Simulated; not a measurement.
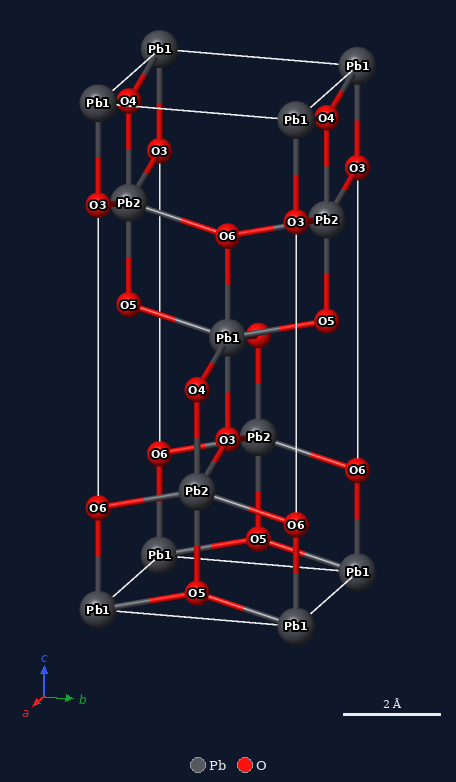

**Figure 1.** The structure as given in the input (ball-and-stick view of the cell 2 times as large as that of the calculation, set on its symmetry axes, seen slightly off an axis; atoms are numbered from 1 in the order of the input). Near neighbours in the crystal (not all of them lie inside the picture): Pb has 6 O at 2.19 to 2.21 Å; O has 3 Pb at 2.19 to 2.21 Å.

# Band-structure calculation, with input and output: PbO2

System: PbO2 (6 atoms in the cell).
Method: DFT PBE, scalar-relativistic, plane waves, PAW, no spin polarisation.

The structure was made by a generator, so it may or may not be a known phase. Figures and captions count atoms from 1; the log counts them from 0 in places.

**Input**
```yaml
crystal:
  lattice:
    - [-2.1485114579, 2.1485114579, 5.461701637]
    - [2.1485114579, -2.1485114579, 5.461701637]
    - [2.1485114579, 2.1485114579, -5.461701637]
  atoms:
    - { symbol: Pb, position: [0.0, 0.0, 0.0] }
    - { symbol: Pb, position: [0.75, 0.25, 0.5] }
    - { symbol: O, position: [0.7990608909, 0.7990608909, 0.0] }
    - { symbol: O, position: [0.9509391091, 0.4509391091, 0.5] }
    - { symbol: O, position: [0.5490608909, 0.0490608909, 0.5] }
    - { symbol: O, position: [0.2009391091, 0.2009391091, 0.0] }
basis:
  ecutwfc: 420
kpoints:
  mp_grid: { grid: [12, 12, 12] }
  band_path:
    path:
      - [[0.0, 0.0, 0.0], [0.0, 0.0, 0.5], [0.25, 0.25, 0.25], [0.0, 0.5, 0.0], [0.0, 0.0, 0.0], [0.5, 0.5, -0.5], [0.2886865, 0.7113135, -0.2886865]]
      - [[-0.2886865, 0.2886865, 0.2886865], [0.0, 0.0, 0.0]]
      - [[0.0, 0.0, 0.5], [-0.077373, 0.077373, 0.5]]
      - [[0.5, 0.5, -0.077373], [0.5, 0.5, -0.5]]
    npoints: 14
hamiltonian:
  xc: pbe
scf:
  occupations: { method: gaussian, width: 0.1 }
  n_extra_bands: 15
output:
  forces: true
  stress: true
  eigenvalues: true
  populations: true
  dos: { projected: true, de: 0.02, nscf_kmesh: { grid: [15, 15, 15] } }
  bader: true
```

Hardware: 1 thread of Arm Neoverse V1, 24 GiB of memory available, shared host.

Launch command:
```bash
dft run input.yaml --threads 1 --pin off --max-ram 2560MiB --backend cpu --events-out ev --progress --plain --runs-dir out
```

**What the program printed**
```
basis.fft_grid_basis auto: the FFT boxes are laid along the combinations [[1, 0, 1], [0, 1, 1], [0, 0, 1]] of the cell's own vectors, 4.297, 4.297 and 6.250 Å long. The dense box has 30×30×45 points. Along the cell's own vectors, as sized, it would have 45×45×45, 2.25 times as many. Of the 16 symmetry operations that the crystal satisfies within crystal.symmetry.tolerance (time reversal apart; of a slab, those that keep its plane) the dense box along the cell's own vectors carries 16, and the one as laid loses 12 of those. basis.fft_grid_basis: typed keeps the cell's own vectors: state it where this run's energies or levels are differenced outside the engine with another run's, or held beside a run that keeps those vectors.
scf.n_extra_bands = 15 over 26 filled bands (N_el = 52.0): the run solves 41 bands
Engine: dft, aarch64-unknown-linux-gnu
Pseudopotentials: kind: paw
Pseudopotential: Pb, paw, valence charge 14, recommended cutoff 420 eV (normal), Pb.paw
Pseudopotential: O, paw, valence charge 6, recommended cutoff 420 eV (normal), O.paw
Functional definition: PBE
  parameter kappa = 0.804
  parameter beta = 0.06672455060314922
  exchange = pbe_x(kappa = kappa, mu = beta*pi^2/3)
  correlation = pbe_c(beta = beta)
Crystal: 6 atoms, lattice volume = 100.847 Å³
Basis set: ecut = 420 eV, 1979 PW (Γ), FFT grids on a1+a3, a2+a3, a3, exchange–correlation on 60×60×90 points (8 copies of the dense FFT grid, shifted against one another)
Bands: 41, of which v1, the nominal top of the filled ones, is band 26 counted from 1 (25 counted from 0)
Symmetry: 16 space group operations
Space group: I41/amd (ITA 141), of the structure as read, at distance tolerance 4.7e-5 Å
k-points: 163 of 1728
Non-local potential: Pb, projectors of the file, l = 0: 2, l = 1: 2, l = 2: 2, l = 3: 2
Non-local potential: O, projectors of the file, l = 0: 2, l = 1: 2, l = 2: 1
PAW form: soft (Blöchl's): semilocal exchange-correlation on the pseudo side does not see the compensation charge
PAW one-centre angular grid: Pb, 590 points (default); XC on 64 Gauss nodes
PAW one-centre angular grid: O, 110 points (default); XC on 64 Gauss nodes
Initial density: superposition of atomic densities (neutral atoms: chi_scale 0, normalization atom), corrected by the library's trained network
Initial wavefunctions: pseudopotential atomic-orbital guess
Functional: x = pbe(κ = 0.804, μ = 0.2195149727645171), c = pbe(β = 0.06672455060314922)
SCF iter   1: F=—  HF=-26077.168443 eV  |F-HF|=—  |Δ(HF+E_count)|=         —  Δρ=2.63e-3  dr2=2.20e-3  ethr=1.77e-3  ⟨swp⟩=6.1  Hψ=31502  notcnv=0  defer=899
preconditioner: auto → Resta (q_TF=auto, 2.443 Å⁻¹)  ε∞=2.8  [insulator: Δε(μ)=0.114 eV  Ē_g=19.800 eV  σ=0.100 eV  W_gap=0.57  n_scr=32 (ndim 8)  ℏωp=26.7 eV  f_vac=0.184  D(μ)=0.42/eV (n_scr^D=0)  ε∞_Penn≈2.8]
SCF iter   2: F=—  HF=-26077.170702 eV  |F-HF|=—  |Δ(HF+E_count)|=   2.26e-3  Δρ=1.30e-3  dr2=5.83e-4  ethr=4.23e-6  ⟨swp⟩=2.1  Hψ=12181  notcnv=0  defer=959
SCF iter   3: F=—  HF=-26077.171353 eV  |F-HF|=—  |Δ(HF+E_count)|=   6.51e-4  Δρ=2.82e-4  dr2=6.99e-5  ethr=1.12e-6  ⟨swp⟩=2.0  Hψ=7151  notcnv=0  defer=959
SCF iter   4: F=—  HF=-26077.171355 eV  |F-HF|=—  |Δ(HF+E_count)|=   1.92e-6  Δρ=9.90e-5  dr2=7.27e-6  ethr=1.34e-7  ⟨swp⟩=2.6  Hψ=9140  notcnv=0  defer=959
SCF iter   5: F=—  HF=-26077.171365 eV  |F-HF|=—  |Δ(HF+E_count)|=   1.02e-5  Δρ=2.84e-5  dr2=1.04e-6  ethr=1.40e-8  ⟨swp⟩=2.1  Hψ=7104  notcnv=0  defer=959
SCF iter   6: F=-26077.171368 eV  HF=-26077.171368 eV  |F-HF|=1.30e-7  |Δ(HF+E_count)|=   3.15e-6  Δρ=6.46e-6  dr2=7.20e-8  ethr=1.92e-10  ⟨swp⟩=14.0  Hψ=48254  notcnv=0
SCF 1 converged in 6 iterations: F = -26077.171368 eV  dr2 = 7.20e-8
  greatest PAW one-centre occupation: 0.987 electrons in one spin orbital (limit 2), on the Pb atom at site 1 (counted from 0), in its partial waves of l = 2
```

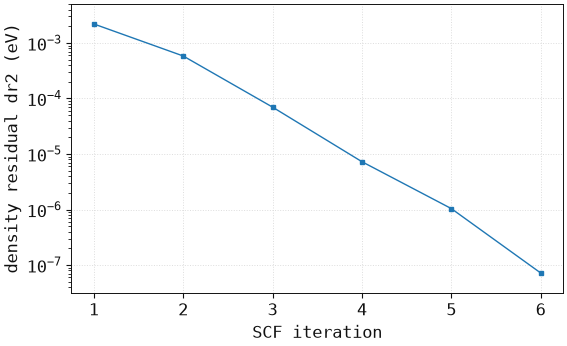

**Figure 2.** Convergence of the self-consistent field: density residual dr2 against the SCF iteration. The residual falls at every step.

```
NSCF: frozen V_eff on 130 k-points
NSCF: frozen V_eff on 288 k-points
SCF converged after 6 iterations
Free energy (F): -26077.171368 eV
Harris-Foulkes:  -26077.171368 eV  (|F-HF|=1.30e-7)
Internal energy: -26077.169176 eV  (E = F + TS)
E sigma→0 (E₀):  -26077.170272 eV
Entropy (-TS):   -0.002192 eV (-0.365 meV/atom)
Fermi energy:    5.450314 eV
--- Per-component energies (eV) ---
  E_band       = -204.590483
  E_kinetic    = 1276.227433
  E_local      = -4199.987068  (includes V_loc(G=0)·N_el)
  E_nonlocal   = 903.085341
  E_hartree    = 1646.033917
  E_xc         = -725.604334
  E_vxc        = -628.556186  (∫ρ·V_xc dr)
  E_paw        = -21465.729914  (= ΣΔE_a)
  E_vpaw       = -847.422983  (= ΣTr[D̂ρ^β])
  E_aug_tail   = 0.009585  (compensation charges beyond the density's cutoff)
  E_ewald      = -3511.204135
  E_smearing   = -0.002192  (= −TS)
  E_closure    = -0.000000  (closes the sum)
  Σ components = -26077.171368   (vs F -26077.171368, Δ=0.00e0)
--- Forces (eV/Å), atoms counted from 1 ---
  atom   1  Pb    -0.00000000     0.00000000     0.00000000
  atom   2  Pb     0.00000000     0.00000000    -0.00000000
  atom   3  O     -0.00000000     0.00000000     0.00022797
  atom   4  O      0.00000000     0.00000000    -0.00022797
  atom   5  O      0.00000000     0.00000000     0.00022797
  atom   6  O     -0.00000000    -0.00000000    -0.00022797
  max |Σ_I F_I| component: 5.20e-18 eV/Å
--- Stress (GPa, compression-positive) ---
        0.025524      -0.000000       0.000000
       -0.000000       0.025524      -0.000000
        0.000000      -0.000000      -0.008492
  P = ⅓ Tr σ = 0.0142 GPa (0.142 kbar)
--- Band table (eV; the first three rows and the last of 163) ---
  k-point 0: bands = ["-12.3110", "-12.1058", "-12.0903", "-11.7229", "-9.7313", "-9.7120", "-9.7120", "-9.5250", "-9.4947", "-9.4947", "-9.4680", "-8.2531", "-7.8581", "-7.6625", "-0.5626", "1.5855", "1.5855", "2.0716", "2.6577", "2.6577", "2.8760", "4.3135", "4.8375", "4.8375", "5.0683", "5.0683", "5.1613", "8.4924", "13.7580", "14.2013", "14.5359", "15.5613", "15.5613", "16.1475", "16.1475", "17.1625", "18.7831", "19.4515", "20.0961", "20.0961", "21.9555"]
  k-point 1: bands = ["-12.2790", "-12.0711", "-12.0699", "-11.6914", "-9.7206", "-9.7163", "-9.7061", "-9.5267", "-9.4999", "-9.4943", "-9.4636", "-8.3150", "-7.9502", "-7.6905", "-0.8896", "1.6990", "1.7307", "1.8555", "1.9587", "3.0338", "3.6151", "4.2534", "4.7287", "4.8592", "5.0108", "5.0947", "5.5173", "8.5300", "13.7987", "14.2162", "14.5139", "15.1944", "15.6273", "15.8773", "15.8917", "17.4304", "18.9720", "19.0575", "20.3239", "20.6273", "21.8605"]
  k-point 2: bands = ["-12.1908", "-12.0184", "-11.9642", "-11.6001", "-9.7301", "-9.6887", "-9.6838", "-9.5308", "-9.5149", "-9.5015", "-9.4425", "-8.4897", "-8.1995", "-7.7786", "-1.4950", "0.6350", "1.6600", "2.1350", "2.6970", "3.6759", "3.8953", "4.0815", "4.8062", "4.8520", "4.9194", "5.1611", "6.3101", "8.6558", "13.8031", "14.0157", "14.3832", "14.7039", "15.3795", "15.4291", "15.9172", "17.2489", "19.1865", "19.4221", "20.9557", "21.2528", "21.4957"]
  k-point 162: bands = ["-12.3139", "-12.3139", "-11.7085", "-11.7085", "-9.7659", "-9.7659", "-9.4966", "-9.4966", "-9.4833", "-9.4833", "-9.4333", "-9.4333", "-7.3769", "-7.3769", "0.7832", "0.7832", "1.2356", "1.2356", "3.1221", "3.1221", "3.1706", "3.1706", "4.6625", "4.6625", "5.1306", "5.1306", "7.3468", "7.3468", "12.5334", "12.5334", "15.9566", "15.9566", "16.0204", "16.0204", "17.6545", "17.6545", "18.5660", "18.5660", "20.2232", "20.2232", "20.8141"]
--- Löwdin populations: 6 sites ---
  site symbol       q [e]
     0     Pb     12.4333
     1     Pb     12.4333
     2      O      6.7117
     3      O      6.7117
     4      O      6.7117
     5      O      6.7117
  spilling = 0.005513 (of n_electrons = 52.000000)
--- Bader charges: 6 sites ---
  site symbol  charge [e]  shift [e]
     0     Pb      2.0332     0.0015
     1     Pb      2.0332     0.0015
     2      O     -1.0166     0.0007
     3      O     -1.0166     0.0007
     4      O     -1.0166     0.0007
     5      O     -1.0166     0.0007
  estimated error of the sums over rays = 4.6e-4 e
```

**File bader_charges.tsv**
```
# site	symbol	x_ang	y_ang	z_ang	partial_charge_e	electrons	volume_ang3	relative_density_drop	shared_charge_e	partial_wave_shift_e
# quadrature_error_electrons = 4.6e-4
0	Pb	0.0000	0.0000	0.0000	2.03322	79.96678	15.86	-	2.03322	0.00148
1	Pb	0.0000	2.1485	2.7309	2.03321	79.96679	15.86	-	2.03321	0.00148
2	O	0.0000	0.0000	8.7285	-1.01661	9.01661	17.28	-	-1.01661	0.00074
3	O	0.0000	2.1485	4.9258	-1.01660	9.01660	17.28	-	-1.01660	0.00074
4	O	0.0000	2.1485	0.5359	-1.01660	9.01660	17.28	-	-1.01660	0.00074
5	O	0.0000	0.0000	2.1949	-1.01661	9.01661	17.28	-	-1.01661	0.00074
```

**File populations.tsv**
```
# site	symbol	l	j	q
# orbitals = lowdin
# n_electrons = 52.000000
# spilling = 0.005513
0	Pb	0_6S	-	1.165654
0	Pb	1_6P	-	1.282385
0	Pb	2_5D	-	9.985217
1	Pb	0_6S	-	1.165654
1	Pb	1_6P	-	1.282385
1	Pb	2_5D	-	9.985217
2	O	0_2S	-	1.791697
2	O	1_2P	-	4.920011
3	O	0_2S	-	1.791697
3	O	1_2P	-	4.920011
4	O	0_2S	-	1.791697
4	O	1_2P	-	4.920011
5	O	0_2S	-	1.791697
5	O	1_2P	-	4.920011
```

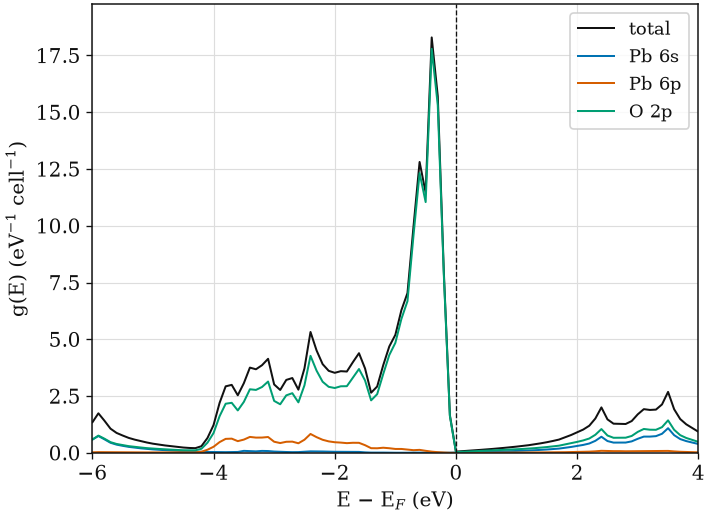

**Figure 3.** Density of states (projected on Löwdin-orthogonalised atomic shells), with energies from the Fermi level. There are states at the Fermi level: a metal at this level of theory.

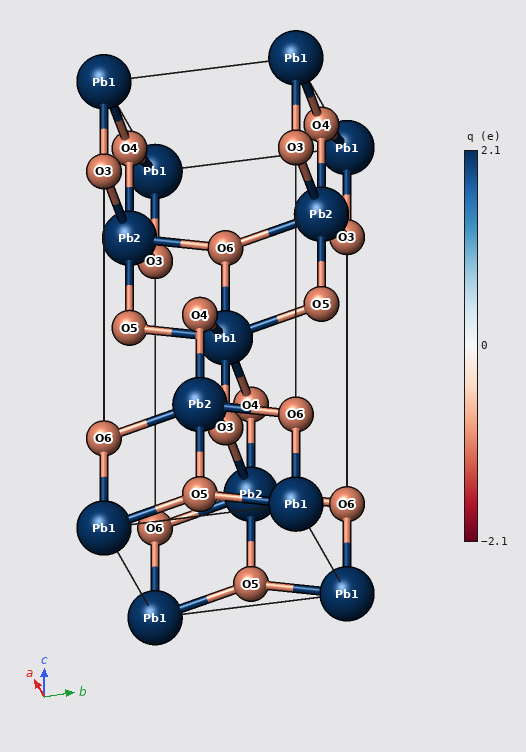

**Figure 4.** Bader charges, as the colour of each atom (ball-and-stick view of the cell 2 times as large as that of the calculation, set on its symmetry axes, seen at an oblique angle; atoms are numbered from 1 in the order of the input). By element: Pb +2.03 and O −1.02 e.

**Summary**

```json
{"quantity": "outcome", "value": "converged"}
{"quantity": "space group (tolerance 0.01 Å)", "value": "I4₁/amd (141)"}
{"quantity": "electrons treated", "value": "52"}
{"quantity": "free energy", "value": "−26077.1714 eV"}
{"quantity": "Fermi energy", "value": "5.450 eV"}
{"quantity": "gap on the k-point mesh", "value": "none (metallic)"}
{"quantity": "pressure", "value": "0.01 GPa"}
{"quantity": "largest force (length of the vector)", "value": "under 0.001 eV/Å"}
{"quantity": "wall time", "value": "2.7 min"}
{"quantity": "peak memory", "value": "0.93 GiB"}
```

**Notes**

Spin–orbit coupling is left out, which matters for Pb.
